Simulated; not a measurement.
# Sensitivity of the G0W0 gap of SiO2 (Stishovite)

Aim: change settings of a G0W0 run on SiO2 (Stishovite) and see what moves.

Calculated with an electronic-structure code; G0W0 on PBE, plane waves, PAW.

## Step 1: The structure

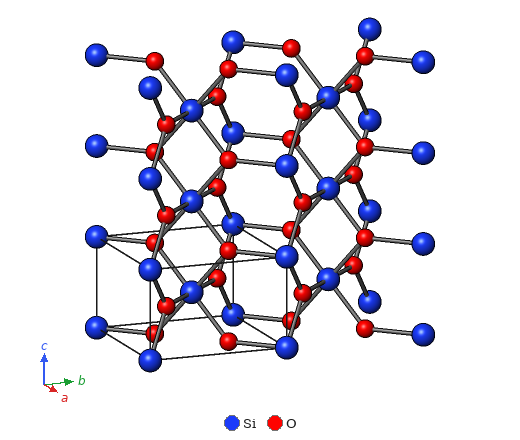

Start, viewed slightly off an axis; silicon blue, oxygen red. 1×2×3 cells are drawn. Some periodic images of atoms are drawn too.

The cell and positions come from the Crystallography Open Database and are kept as given unless a step says otherwise. The default PAW set here is soft_2. Its files were made with PBE.

## Step 2: The base run: 4×4×6 mesh, 171 empty bands, screening to 138 eV

G0W0 replaces the xc potential by the self-energy, built once from these orbitals. Only a window of levels is corrected, while the sums run over the empty bands that the input names.

Contents of input.yaml:

```yaml
crystal:
  lattice:
    - [4.1773, 0.0, 0.0]
    - [0.0, 4.1773, 0.0]
    - [0.0, 0.0, 2.6652]
  atoms:
    - { symbol: Si, position: [0.0, 0.0, 0.0] }
    - { symbol: Si, position: [0.5, 0.5, 0.5] }
    - { symbol: O, position: [0.3059, 0.3059, 0.0] }
    - { symbol: O, position: [0.1941, 0.8059, 0.5] }
    - { symbol: O, position: [0.6941, 0.6941, 0.0] }
    - { symbol: O, position: [0.8059, 0.1941, 0.5] }
kpoints:
  mp_grid: { grid: [4, 4, 6] }
hamiltonian:
  xc: pbe
scf:
  occupations: { method: fixed }
gw:
  n_empty_bands: 171
  ecut_chi: 138
  qp_bands: [v2, c2]
  qp_kpoints: band_edges
  screening: { model: contour_deformation }
```

The run is started by

```console
$ dft run input.yaml --threads 3 --pin off --max-ram 92160MiB --backend cuda --events-out ev --progress --plain --runs-dir out --devices 1 --max-vram 13GiB
```

Numbers of over 12 decimals in the logs are rounded to 6 here.

Output:

```text
GPUs: using 1 of 1 available (devices: 1).
Engine: dft, x86_64-unknown-linux-gnu
Pseudopotentials: kind: paw
Pseudopotential: Si, paw, valence charge 4, recommended cutoff 420 eV (normal), Si.paw
Pseudopotential: O, paw, valence charge 6, recommended cutoff 420 eV (normal), O.paw
Functional definition: PBE
  parameter kappa = 0.804
  parameter beta = 0.066725
  exchange = pbe_x(kappa = kappa, mu = beta*pi^2/3)
  correlation = pbe_c(beta = beta)
device memory: the entry about to start is reckoned to put 0.6 GiB on a device that reports 45.5 GiB free (of which the cap on the GPU budget leaves the run 13.0 GiB)
GPU FFT provider: cuFFT
GPU libraries: cuBLAS 13.8.2, cuFFT 12.4.0, cuSOLVER 12.3.4
Crystal: 6 atoms, lattice volume = 46.507 Å³
Basis set: ecut = 420 eV, 913 PW (Γ)
Bands: 22, of which v1, the nominal top of the filled ones, is band 16 counted from 1 (15 counted from 0)
Symmetry: 16 space group operations
Space group: P42/mnm (ITA 136), of the structure as read, at distance tolerance 3.6e-5 Å
k-points: 24 of 96
Non-local potential: Si, projectors of the file, l = 0: 2, l = 1: 2, l = 2: 2
Non-local potential: O, projectors of the file, l = 0: 2, l = 1: 2, l = 2: 1
PAW form: soft (Blöchl's): semilocal exchange-correlation on the pseudo side does not see the compensation charge
PAW one-centre angular grid: Si, 110 points (default); XC on 64 Gauss nodes
PAW one-centre angular grid: O, 110 points (default); XC on 64 Gauss nodes
Initial density: superposition of atomic densities (neutral atoms: chi_scale 0, normalization atom), corrected by the library's trained network
Initial wavefunctions: pseudopotential atomic-orbital guess
GPU buffer pool allocated for 16200 grid points (all kernels)
GPU transforms: local potential and band sums: pruned to the plane-wave sphere, on 27×27×18
Functional: x = pbe(κ = 0.804, μ = 0.219515), c = pbe(β = 0.066725)
SCF iter   1: F=—  HF=-3546.960165 eV  |F-HF|=—  |Δ(HF+E_count)|=         —  Δρ=3.22e-3  dr2=1.73e-3  ethr=1.77e-3  ⟨swp⟩=4.2  Hψ=2502  notcnv=0  defer=94
preconditioner: auto → none  [insulator: Δε(μ)=5.641 eV  Ē_g=18.848 eV  n_scr=10 (ndim 8)  ℏωp=30.8 eV  f_vac=0.000  ε∞_Penn≈3.7]
SCF iter   2: F=—  HF=-3546.960659 eV  |F-HF|=—  |Δ(HF+E_count)|=   4.95e-4  Δρ=1.43e-3  dr2=2.61e-4  ethr=5.39e-6  ⟨swp⟩=2.4  Hψ=1140  notcnv=0  defer=96
SCF iter   3: F=—  HF=-3546.960780 eV  |F-HF|=—  |Δ(HF+E_count)|=   1.20e-4  Δρ=6.03e-4  dr2=4.34e-5  ethr=8.16e-7  ⟨swp⟩=2.1  Hψ=794  notcnv=0  defer=96
SCF iter   4: F=—  HF=-3546.960824 eV  |F-HF|=—  |Δ(HF+E_count)|=   4.47e-5  Δρ=6.15e-5  dr2=5.07e-7  ethr=1.36e-7  ⟨swp⟩=2.0  Hψ=863  notcnv=0  defer=88
iter 5 did not close the SCF: its close was put off for the readings that it lacked (scf_convergence_deferred on its scf_iter line)
[...]
E_xc         = -412.517689
  E_vxc        = -480.379695  (∫ρ·V_xc dr)
  E_paw        = -1662.071439  (= ΣΔE_a)
  E_vpaw       = -152.928590  (= ΣTr[D̂ρ^β])
  E_aug_tail   = 0.010138  (compensation charges beyond the density's cutoff)
  E_ewald      = -1740.190554
  E_smearing   = -0.000000  (= −TS)
  E_closure    = -0.000000  (closes the sum)
  Σ components = -3546.960825   (vs F -3546.960825, Δ=0.00e0)
--- Band table (eV; the first three rows and the last of 24) ---
  k-point 0: bands = [... 12 lower, 8.1107, 9.7315, 9.7315, 10.6142, 16.2519, 17.3547, 19.1612, 19.1612, ... 2 higher]
  k-point 1: bands = [... 12 lower, 6.9801, 9.4549, 9.4549, 10.2726, 17.3957, 19.1473, 20.6371, 20.6371, ... 2 higher]
  k-point 2: bands = [... 12 lower, 5.8998, 8.6345, 8.6345, 9.1846, 18.6231, 20.9933, 21.4511, 22.9801, ... 2 higher]
  k-point 23: bands = [... 12 lower, 8.8528, 8.8528, 9.0545, 9.0545, 17.8307, 17.8307, 21.6732, 21.6732, ... 2 higher]
--- G₀W₀: contour deformation, 6 samples at zero and on the imaginary axis and 2 off it, 96 q-points, 171 empty bands' worth ---
  eigenvalues of the whole cell's RPA ε∞ on this k-mesh (on a slab, of 1 + 4πα/V) = 3.2299, 3.2299, 3.3882; static W/v taken at q = 0 is 0.304435
  bands read: the sum over 187 bands ends inside a degenerate multiplet in 15 slots, whose members it reads at an even weight; the widest, k=0: bands 187 to 188 (counted from 1) at 1/2 each
  gw.qp_kpoints: band_edges: 5 of 24 stored k-points solved, in 1 pass; an edge of the gap read off the rows below is read off those points alone
    valence top: of the k-points left out ik 5 came nearest to being solved in a further pass, in band 16 (counted from 1, as in the quasiparticle table): it holds the edge there only if its correction is more favourable than any solved in that band by at least 0.597 eV; those differ by 0.323 eV
    conduction bottom: of the k-points left out ik 12 came nearest to being solved in a further pass, in band 17 (counted from 1, as in the quasiparticle table): it holds the edge there only if its correction is more favourable than any solved in that band by at least 1.176 eV; those differ by 0.172 eV
    ik  band        ε_KS         Σx   Σc(E_QP)       V_xc       Z   E_QP_lin       E_QP  E_QP is
     0    15      9.7315   -27.7896     4.4810   -22.0646  0.8151     8.4787     8.4875  root
     0    16     10.6142   -28.2681     4.7539   -22.2747  0.8126     9.3657     9.3747  root
     0    17     16.2519   -13.8161    -4.3817   -19.8111  0.8465    17.8759    17.8652  root
     0    18     17.3547    -7.7363    -4.5612   -13.5785  0.8622    18.6426    18.6357  root
     1    15      9.4549   -27.5872     4.5333   -21.7615  0.8143     8.1528     8.1625  root
     1    16     10.2726   -27.9537     4.7895   -21.8615  0.8121     8.9596     8.9698  root
     1    17     17.3957   -14.1527    -4.4869   -20.4250  0.8409    19.1953    19.1811  root
     1    18     19.1473    -9.3134    -4.7860   -15.6869  0.8494    20.7472    20.7348  root
[...]
23    15      9.0545   -27.4394     4.9597   -21.0266  0.8084     7.5874     7.6014  root
    23    16      9.0545   -27.4394     4.9597   -21.0266  0.8084     7.5874     7.6014  root
    23    17     17.8307   -11.7729    -4.5939   -18.0596  0.8488    19.5362    19.5235  root
    23    18     17.8307   -11.7729    -4.5939   -18.0596  0.8488    19.5362    19.5235  root
[key lines of the parts left out:]
SCF converged after 6 iterations
Free energy (F): -3546.960825 eV
Fermi energy:    10.614220 eV
```

Wall time 12 s (1 × NVIDIA H100 80GB HBM3 (shared by 6 runs) with 3 threads of AMD EPYC 7R13 (Zen 3), shared host); peak memory 1.2 GiB.

This step gave:

```
bands summed                                 : 187
RPA ε∞ on this mesh (eigenvalues)            : 3.230, 3.230, 3.388
plane waves in the screening matrix          : 181
q-points in the mesh                         : 96
G0W0 gap on the mesh                         : 8.491 eV
k of the valence top                         : 0, 0, 0
k of the conduction bottom                   : 0, 0, 0
starting gap on the mesh                     : 5.638 eV
Z at the valence top                         : 0.8126
Z at the conduction bottom                   : 0.8465
least direct G0W0 gap on the computed points : 8.491 eV
```

The gap on the mesh goes from 5.64 eV to 8.49 eV, a correction of +2.85 eV. Between the two edge states, bare exchange in place of the xc potential would open the gap by 11.99 eV, and correlation takes back 9.14 eV.

## Step 3: Variant: larger pair-density box

Changes to input.yaml since step 2:

```diff
@@ -19,4 +19,4 @@
 gw:
-  n_empty_bands: 171
-  ecut_chi: 138
+  n_empty_bands: 105
+  ecut_chi: 100
   qp_bands: [v2, c2]
@@ -24 +24,2 @@
   screening: { model: contour_deformation }
+  ecutfock_ratio: 2
```

Output:

```text
GPUs: using 1 of 1 available (devices: 1).
[...]
GPU FFT provider: cuFFT
GPU libraries: cuBLAS 13.8.2, cuFFT 12.4.0, cuSOLVER 12.3.4
Crystal: 6 atoms, lattice volume = 46.507 Å³
Basis set: ecut = 420 eV, 913 PW (Γ)
Bands: 22, of which v1, the nominal top of the filled ones, is band 16 counted from 1 (15 counted from 0)
[... 1 set-up line as in the run before ...]
[...]
k-points: 24 of 96
[...]
GPU buffer pool allocated for 16200 grid points (all kernels)
[...]
SCF iter   1: F=—  HF=-3546.960165 eV  |F-HF|=—  |Δ(HF+E_count)|=         —  Δρ=3.22e-3  dr2=1.73e-3  ethr=1.77e-3  ⟨swp⟩=4.2  Hψ=2502  notcnv=0  defer=94
[...]
SCF iter   6: F=-3546.960825 eV  HF=-3546.960825 eV  |F-HF|=1.62e-10  |Δ(HF+E_count)|=   1.57e-8  Δρ=8.61e-7  dr2=1.01e-10  ethr=3.47e-11  ⟨swp⟩=6.9  Hψ=2369  notcnv=0
SCF 1 converged in 6 iterations: F = -3546.960825 eV  dr2 = 1.01e-10
[...]
NSCF: frozen V_eff on 24 k-points, pencils in batches of 32, up to order 88
[...]
NSCF: frozen V_eff on 24 k-points
G₀W₀ screening: q 1/24
[... further progress lines ...]
SCF converged after 6 iterations
Free energy (F): -3546.960825 eV
[...]
Internal energy: -3546.960825 eV  (E = F + TS)
E sigma→0 (E₀):  -3546.960825 eV
Fermi energy:    10.614220 eV
[...]
--- Band table (eV; the first three rows and the last of 24) ---
  k-point 0: bands = [... 12 lower, 8.1107, 9.7315, 9.7315, 10.6142, 16.2519, 17.3547, 19.1612, 19.1612, ... 2 higher]
  k-point 1: bands = [... 12 lower, 6.9801, 9.4549, 9.4549, 10.2726, 17.3957, 19.1473, 20.6371, 20.6371, ... 2 higher]
  k-point 2: bands = [... 12 lower, 5.8998, 8.6345, 8.6345, 9.1846, 18.6231, 20.9933, 21.4511, 22.9801, ... 2 higher]
  k-point 23: bands = [... 12 lower, 8.8528, 8.8528, 9.0545, 9.0545, 17.8307, 17.8307, 21.6732, 21.6732, ... 2 higher]
[...]
0    15      9.7315   -27.7896     4.7057   -22.0646  0.8176     8.7063     8.7122  root
     0    16     10.6142   -28.2681     4.9684   -22.2747  0.8154     9.5831     9.5892  root
     0    17     16.2519   -13.8161    -4.3013   -19.8111  0.8493    17.9578    17.9456  root
     0    18     17.3547    -7.7363    -4.4383   -13.5785  0.8627    18.7670    18.7586  root
     1    15      9.4549   -27.5872     4.7507   -21.7615  0.8168     8.3731     8.3799  root
     1    16     10.2726   -27.9537     4.9958   -21.8615  0.8148     9.1689     9.1762  root
     1    17     17.3957   -14.1527    -4.3611   -20.4250  0.8436    19.3237    19.3069  root
     1    18     19.1473    -9.3134    -4.6291   -15.6869  0.8505    20.9069    20.8917  root
[...]
23    15      9.0545   -27.4394     5.1407   -21.0266  0.8109     7.7717     7.7824  root
    23    16      9.0545   -27.4394     5.1407   -21.0266  0.8109     7.7717     7.7824  root
    23    17     17.8307   -11.7729    -4.4502   -18.0596  0.8506    19.6825    19.6672  root
    23    18     17.8307   -11.7729    -4.4502   -18.0596  0.8506    19.6825    19.6672  root
```

Elapsed: 14 s, on 1 × NVIDIA H100 80GB HBM3 (shared by 6 runs) with 3 threads; peak memory 1.1 GiB.

The G0W0 gap on the mesh is 8.356 eV.

Against the base:

| setting | base | variant |
| --- | --- | --- |
| empty bands | 171 | 105 |
| screening cutoff (eV) | 138 | 100 |
| ecutfock ratio | - | 2 |

| quantity | variant | base |
| --- | --- | --- |
| starting gap on the mesh | 5.638 | 5.638 |
| G0W0 gap on the mesh | 8.356 | 8.491 |
| least direct G0W0 gap on the computed points | 8.356 | 8.491 |
| Z at the valence top | 0.815 | 0.813 |
| Z at the conduction bottom | 0.849 | 0.846 |

## Step 4: What came out

```yaml
base: 8.49 eV, 12 s
larger_pair_density_box: 8.36 eV, 14 s
```

Larger pair-density box: the gap moves by −0.13 eV. The variant differs from the base in empty bands, screening cutoff and ecutfock ratio together, so the change can't be laid to one of them. All runs here use a coarse mesh and modest cutoffs; they test settings and are not final values. The 4×4×6 mesh is coarse for this cell (its supercell is 16 Å along the shortest edge). The RPA ε∞ on it, from the PBE start, is 3.23 and 3.39; such meshes misread the long-range screening, most where the gap is narrow.

[Paths, hosts, dates, memory and timing lines, banners, echoed tables and standing remarks are left out of the program output.]

[Logs are printed without paths, hosts, clocks, repeated set-up lines and the standing remarks that a program may print on its own settings, such as how far it seeks lower states.]

[Runs of the session that timed out or met a known fault of the program may be left out.]

[Cells called generated may have been cut or substituted from an entry of the Crystallography Open Database or the Materials Project.]

[Hosts, paths, dates, database ids (printed as entryN), source tags and the programs' standing remarks are cut or masked in the printed files.]
